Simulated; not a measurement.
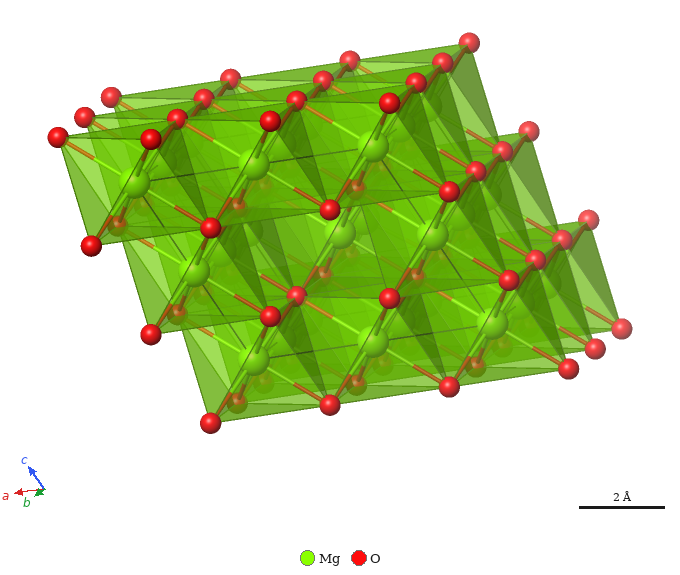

**Figure 1.** The input geometry (polyhedral view of the cell of the calculation, seen at an oblique angle; polyhedra are completed across the faces of the cell). An atom can appear more than once, as a periodic image.

Single-point calculation of MgO

- system: MgO (P1, 16 atoms in the cell)
- method: DFT PBEsol, scalar-relativistic, plane waves, PAW, no spin polarisation

The structure derives from an entry of the Crystallography Open Database. It belongs to a series of runs on one base structure; here: atom 3 moved 0.15 A. Figures and captions count atoms from 1; the log counts them from 0 in places.

Input file
```yaml
crystal:
  lattice:
    - [0.0, 4.2142114403, -4.2142114403]
    - [4.2142114403, 4.2142114403, 0.0]
    - [4.2142114403, 0.0, -4.2142114403]
  atoms:
    - { symbol: Mg, position: [-0.001310136, -0.0006682517, 0.5016329673] }
    - { symbol: Mg, position: [-0.001310136, 0.4993317483, 0.5016329673] }
    - { symbol: Mg, position: [0.5196520393, 0.010023776, 0.4755054906] }
    - { symbol: Mg, position: [0.498689864, 0.4993317483, 0.5016329673] }
    - { symbol: Mg, position: [-0.001310136, -0.0006682517, 1.0016329673] }
    - { symbol: Mg, position: [-0.001310136, 0.4993317483, 1.0016329673] }
    - { symbol: Mg, position: [0.498689864, -0.0006682517, 1.0016329673] }
    - { symbol: Mg, position: [0.498689864, 0.4993317483, 1.0016329673] }
    - { symbol: O, position: [0.248689864, 0.7493317483, 0.2516329673] }
    - { symbol: O, position: [0.248689864, 0.2493317483, 0.2516329673] }
    - { symbol: O, position: [0.748689864, 0.7493317483, 0.2516329673] }
    - { symbol: O, position: [0.748689864, 0.2493317483, 0.2516329673] }
    - { symbol: O, position: [0.248689864, 0.7493317483, 0.7516329673] }
    - { symbol: O, position: [0.248689864, 0.2493317483, 0.7516329673] }
    - { symbol: O, position: [0.748689864, 0.7493317483, 0.7516329673] }
    - { symbol: O, position: [0.748689864, 0.2493317483, 0.7516329673] }
basis:
  ecutwfc: 420
kpoints:
  mp_grid: { grid: [6, 6, 6] }
hamiltonian:
  xc: pbesol
scf:
  occupations: { method: gaussian, width: 0.05 }
output:
  forces: true
  stress: true
  eigenvalues: true
```

Hardware: 2 threads of Arm Neoverse V1, 24 GiB of memory available, shared host.

Launch command:
```bash
dft run input.yaml --threads 2 --pin off --max-ram 5120MiB --backend cpu --events-out ev --progress --plain --runs-dir out
```

What the program printed
```
Engine: dft, aarch64-unknown-linux-gnu
Pseudopotentials: kind: paw
Pseudopotential: Mg, paw, valence charge 10, recommended cutoff 420 eV (normal), Mg.paw
Pseudopotential: O, paw, valence charge 6, recommended cutoff 420 eV (normal), O.paw
Functional definition: PBEsol
  exchange = pbesol_x
  correlation = pbesol_c
Crystal: 16 atoms, lattice volume = 149.685 Å³
Basis set: ecut = 420 eV, 2891 PW (Γ), exchange–correlation on 80×80×80 points (8 copies of the dense FFT grid, shifted against one another)
Bands: 80, of which v1, the nominal top of the filled ones, is band 64 counted from 1 (63 counted from 0)
Symmetry: 1 space group operations
Space group: P1 (ITA 1), of the structure as read, at distance tolerance 5.3e-5 Å
k-points: 112 of 216 (time reversal used)
Non-local potential: Mg, projectors of the file, l = 0: 3, l = 1: 2, l = 2: 1
Non-local potential: O, projectors of the file, l = 0: 2, l = 1: 2, l = 2: 1
PAW form: soft (Blöchl's): semilocal exchange-correlation on the pseudo side does not see the compensation charge
PAW frozen core: Mg, regenerated for the run's functional, and the local potential with it (the file was generated under x = pbe(κ = 0.804, μ = 0.2195149727645171), c = pbe(β = 0.06672455060314922))
PAW frozen core: O, regenerated for the run's functional, and the local potential with it (the file was generated under x = pbe(κ = 0.804, μ = 0.2195149727645171), c = pbe(β = 0.06672455060314922))
PAW one-centre angular grid: Mg, 110 points (default); XC on 64 Gauss nodes
PAW one-centre angular grid: O, 110 points (default); XC on 64 Gauss nodes
Initial density: superposition of atomic densities (neutral atoms: chi_scale 0, normalization atom), corrected by the library's trained network
Initial wavefunctions: pseudopotential atomic-orbital guess
Functional: x = pbesol(κ = 0.804, μ = 0.12345679012345678), c = pbesol(β = 0.046)
SCF iter   1: F=—  HF=-19806.919086 eV  |F-HF|=—  |Δ(HF+E_count)|=         —  Δρ=1.46e-2  dr2=2.52e-1  ethr=1.77e-3  ⟨swp⟩=6.0  Hψ=37138  notcnv=0  defer=218
preconditioner: auto → Resta (q_TF=auto, 2.658 Å⁻¹)  ε∞=3.4  [insulator: Δε(μ)=4.425 eV  Ē_g=15.663 eV  σ=0.050 eV  W_gap=1.00  n_scr=58 (ndim 8)  ℏωp=24.3 eV  f_vac=0.000  D(μ)=0.00/eV (n_scr^D=0)  ε∞_Penn≈3.4]
SCF iter   2: F=—  HF=-19806.842860 eV  |F-HF|=—  |Δ(HF+E_count)|=   7.62e-2  Δρ=2.21e-3  dr2=2.75e-3  ethr=1.97e-4  ⟨swp⟩=2.0  Hψ=13974  notcnv=0  defer=1032
SCF iter   3: F=—  HF=-19806.842303 eV  |F-HF|=—  |Δ(HF+E_count)|=   5.57e-4  Δρ=1.08e-3  dr2=9.64e-4  ethr=2.15e-6  ⟨swp⟩=2.5  Hψ=15309  notcnv=0  defer=360
automatic band count: iteration 3 solves 74 bands in place of 80: the levels show a gap, and the empty bands left out lie too high to hold charge; the band table lists the bands solved (type scf.n_extra_bands for more)
SCF iter   4: F=—  HF=-19806.842295 eV  |F-HF|=—  |Δ(HF+E_count)|=   7.98e-6  Δρ=1.84e-4  dr2=3.34e-5  ethr=7.54e-7  ⟨swp⟩=2.0  Hψ=15091  notcnv=0  defer=360
SCF iter   5: F=—  HF=-19806.842206 eV  |F-HF|=—  |Δ(HF+E_count)|=   8.94e-5  Δρ=9.96e-5  dr2=1.03e-5  ethr=2.61e-8  ⟨swp⟩=2.0  Hψ=11506  notcnv=0  defer=360
SCF iter   6: F=—  HF=-19806.842203 eV  |F-HF|=—  |Δ(HF+E_count)|=   2.29e-6  Δρ=1.94e-5  dr2=2.65e-7  ethr=8.06e-9  ⟨swp⟩=2.0  Hψ=11440  notcnv=0  defer=360
SCF iter   7: F=-19806.842204 eV  HF=-19806.842204 eV  |F-HF|=7.31e-9  |Δ(HF+E_count)|=   3.68e-7  Δρ=3.18e-6  dr2=9.11e-9  ethr=7.81e-11  ⟨swp⟩=8.7  Hψ=32472  notcnv=0
SCF 1 converged in 7 iterations: F = -19806.842204 eV  dr2 = 9.11e-9
  greatest PAW one-centre occupation: 1.000 electrons in one spin orbital (limit 2), on the Mg atom at site 2 (counted from 0), in its partial waves of l = 0
```

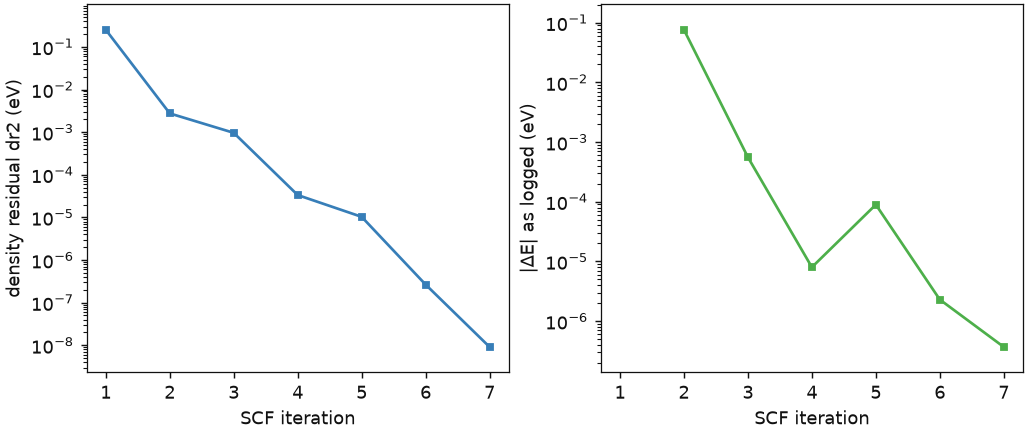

**Figure 2.** Convergence of the self-consistent field: density residual dr2 and size of the energy change against the SCF iteration. The residual falls at every step.

```
SCF converged after 7 iterations
Free energy (F): -19806.842204 eV
Harris-Foulkes:  -19806.842204 eV  (|F-HF|=7.31e-9)
Internal energy: -19806.842204 eV  (E = F + TS)
E sigma→0 (E₀):  -19806.842204 eV
Fermi energy:    10.330835 eV
--- Per-component energies (eV) ---
  E_band       = -2339.881161
  E_kinetic    = 2039.748191
  E_local      = -12825.766473  (includes V_loc(G=0)·N_el)
  E_nonlocal   = 1150.026877
  E_hartree    = 4428.609059
  E_xc         = -831.259437
  E_vxc        = -1071.089646  (∫ρ·V_xc dr)
  E_paw        = -3464.655334  (= ΣΔE_a)
  E_vpaw       = -490.036170  (= ΣTr[D̂ρ^β])
  E_aug_tail   = 0.020098  (compensation charges beyond the density's cutoff)
  E_ewald      = -10304.318385
  E_core_change = 0.753201  (= ΣΔE_core)
  E_smearing   = -0.000000  (= −TS)
  E_closure    = -0.000000  (closes the sum)
  Σ components = -19806.842204   (vs F -19806.842204, Δ=0.00e0)
--- Forces (eV/Å), atoms counted from 1 ---
  atom   1  Mg     0.02409646     0.09771887    -0.39900398
  atom   2  Mg    -0.01181782    -0.04841637    -0.17990378
  atom   3  Mg     0.72474030    -1.58814213    -0.23809542
  atom   4  Mg     0.34352394    -0.04074114    -0.00776253
  atom   5  Mg    -0.51471858     0.38081773    -0.00889449
  atom   6  Mg    -0.10849042     0.22284157     0.03629005
  atom   7  Mg    -0.15088872    -0.04953415     0.23484124
  atom   8  Mg     0.02522532     0.23856817     0.45616346
  atom   9  O      0.00802293    -0.01785135     0.00095145
  atom  10  O     -0.04725209     0.09743392     0.01972226
  atom  11  O     -0.11945514     0.09703044     0.01570739
  atom  12  O     -0.04279701     0.40693923     0.01428874
  atom  13  O     -0.04035630     0.03585277     0.01349117
  atom  14  O     -0.05439420     0.09141076     0.01483356
  atom  15  O     -0.04624084     0.09529070     0.03469496
  atom  16  O      0.01080287    -0.01922554    -0.00732400
  max |Σ_I F_I| component: 6.52e-6 eV/Å
--- Stress (GPa, compression-positive) ---
        0.179671       0.036465       0.005172
        0.036465       0.737718      -0.011879
        0.005172      -0.011879       0.030529
  P = ⅓ Tr σ = 0.3160 GPa (3.160 kbar)
--- Band table (eV; the first three rows and the last of 112) ---
  k-point 0: bands = ["-63.8715", "-63.8651", "-63.8624", "-63.8598", "-63.8587", "-63.8551", "-63.8534", "-63.8489", "-30.8772", "-30.8735", "-30.8721", "-30.8709", "-30.8589", "-30.8587", "-30.8582", "-30.8165", "-30.8141", "-30.8138", "-30.8122", "-30.8118", "-30.8096", "-30.7961", "-30.7956", "-30.7932", "-30.7917", "-30.7904", "-30.7902", "-30.7881", "-30.7878", "-30.7816", "-30.7811", "-30.7809", "-9.2189", "-8.0394", "-7.8965", "-7.8527", "-7.8444", "-7.6178", "-7.5635", "-7.4428", "3.2700", "3.2942", "3.3202", "3.3271", "3.8909", "3.9074", "3.9361", "6.5600", "6.5901", "6.6021", "6.6145", "6.6401", "6.6417", "7.3116", "7.3213", "7.3301", "7.3407", "7.3447", "7.3677", "7.3719", "7.3762", "8.0156", "8.0264", "8.0571", "12.6046", "15.6912", "15.7166", "15.7303", "15.7344", "16.9570", "16.9695", "16.9767", "17.8317", "17.8357"]
  k-point 1: bands = ["-63.8711", "-63.8650", "-63.8626", "-63.8597", "-63.8588", "-63.8552", "-63.8535", "-63.8491", "-30.8736", "-30.8702", "-30.8688", "-30.8668", "-30.8565", "-30.8560", "-30.8557", "-30.8181", "-30.8161", "-30.8134", "-30.8125", "-30.8115", "-30.8087", "-30.7990", "-30.7965", "-30.7957", "-30.7938", "-30.7928", "-30.7909", "-30.7895", "-30.7879", "-30.7864", "-30.7822", "-30.7817", "-9.1441", "-8.0525", "-7.9449", "-7.8718", "-7.8371", "-7.6361", "-7.5795", "-7.4548", "3.3917", "3.4202", "3.4513", "3.5640", "3.9924", "4.0109", "4.0419", "6.4007", "6.4394", "6.4445", "6.6047", "6.6370", "6.6599", "7.0778", "7.1036", "7.1292", "7.2961", "7.3111", "7.3257", "7.3524", "7.3608", "7.5501", "7.9825", "8.0124", "13.0650", "15.7049", "16.0214", "16.0502", "16.0620", "17.2066", "17.2191", "17.2281", "18.0404", "18.0503"]
  k-point 2: bands = ["-63.8702", "-63.8648", "-63.8631", "-63.8597", "-63.8590", "-63.8553", "-63.8536", "-63.8493", "-30.8660", "-30.8626", "-30.8609", "-30.8549", "-30.8521", "-30.8505", "-30.8494", "-30.8229", "-30.8201", "-30.8150", "-30.8099", "-30.8085", "-30.8069", "-30.8060", "-30.8048", "-30.8019", "-30.7989", "-30.7984", "-30.7977", "-30.7942", "-30.7884", "-30.7874", "-30.7839", "-30.7832", "-8.9377", "-8.2376", "-8.0028", "-7.8573", "-7.8031", "-7.6819", "-7.6120", "-7.4763", "3.6969", "3.7362", "3.7815", "4.1615", "4.2121", "4.2669", "4.3122", "6.0059", "6.0770", "6.0811", "6.3955", "6.5440", "6.5652", "6.6603", "6.7082", "6.7342", "6.7689", "7.1780", "7.1908", "7.2116", "7.4444", "7.4510", "7.8739", "7.9064", "14.0321", "15.5268", "16.7900", "16.8168", "16.8359", "17.6265", "17.6402", "17.6478", "18.6458", "18.6643"]
  k-point 111: bands = ["-63.8699", "-63.8639", "-63.8632", "-63.8606", "-63.8592", "-63.8550", "-63.8538", "-63.8494", "-30.8634", "-30.8566", "-30.8543", "-30.8531", "-30.8505", "-30.8486", "-30.8324", "-30.8266", "-30.8207", "-30.8189", "-30.8156", "-30.8112", "-30.8082", "-30.8065", "-30.8062", "-30.8057", "-30.8032", "-30.8018", "-30.7998", "-30.7969", "-30.7890", "-30.7882", "-30.7840", "-30.7834", "-8.6541", "-8.5807", "-7.9420", "-7.8551", "-7.7696", "-7.7189", "-7.6222", "-7.5094", "4.0115", "4.0407", "4.0724", "4.2068", "4.2432", "4.2567", "5.2292", "5.2850", "5.8712", "5.9290", "6.0277", "6.1005", "6.2084", "6.3069", "6.8715", "6.8987", "6.9387", "6.9770", "7.0064", "7.0453", "7.6220", "7.6721", "7.6940", "7.7291", "14.9435", "14.9742", "17.4259", "17.4435", "17.4975", "17.5872", "17.6305", "17.6462", "19.3581", "19.3735"]
```

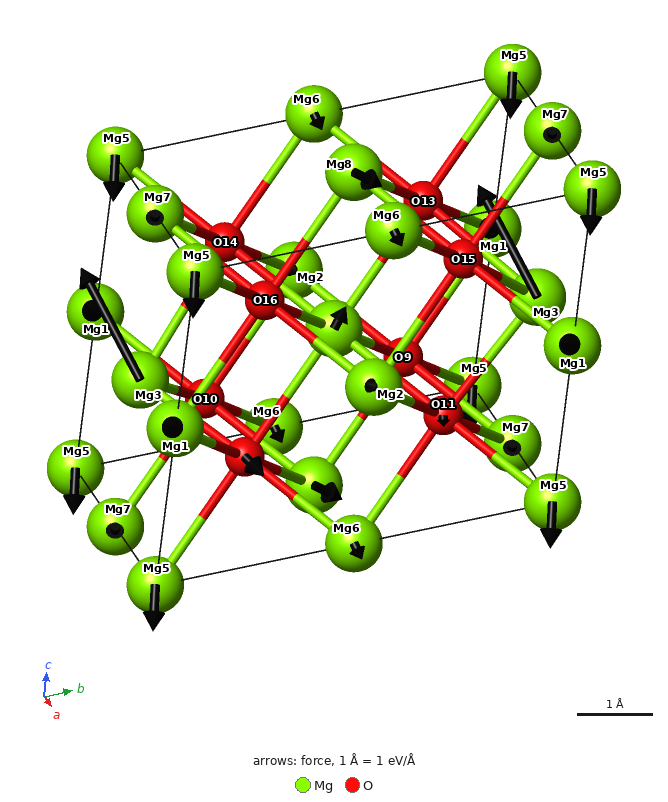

**Figure 3.** Forces on the atoms as black arrows (ball-and-stick view of the cell of the calculation, seen slightly off an axis; atoms are numbered from 1 in the order of the input); the smallest are left out. The largest act on Mg3 (1.76 eV/Å); Mg5 (0.64 eV/Å). The geometry is not a stationary point of this energy.

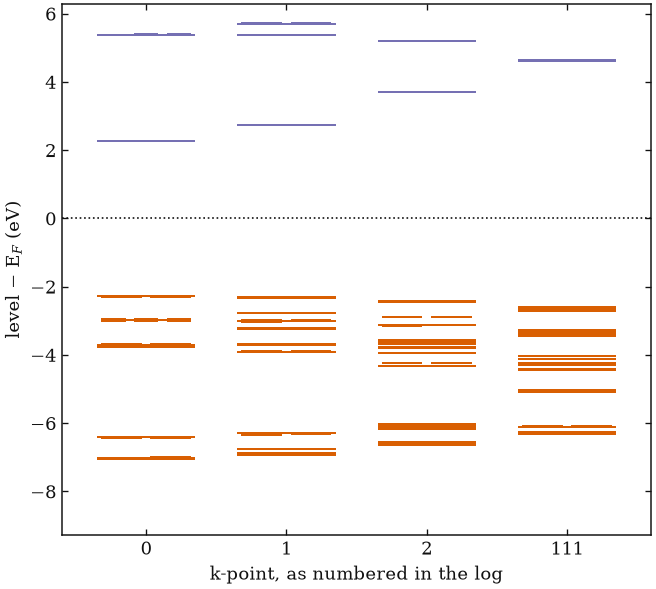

**Figure 4.** Kohn–Sham levels near the Fermi level (dotted) at the few k-points that the log prints; levels within 0.02 eV of each other stand side by side. Among these points the highest filled and lowest empty levels are 4.55 eV apart, which is the gap on the mesh.

Results in brief

| quantity | value |
| --- | --- |
| outcome | converged |
| space group (tolerance 0.01 Å) | P1 (1) |
| electrons treated | 128 |
| free energy | −19806.8422 eV |
| Fermi energy | 10.331 eV |
| gap on the k-point mesh | 4.55 eV |
| pressure | 0.32 GPa |
| largest force (length of the vector) | 1.762 eV/Å |
| wall time | 64 s (CPU time 2.1 min) |
| peak memory | 1.1 GiB |
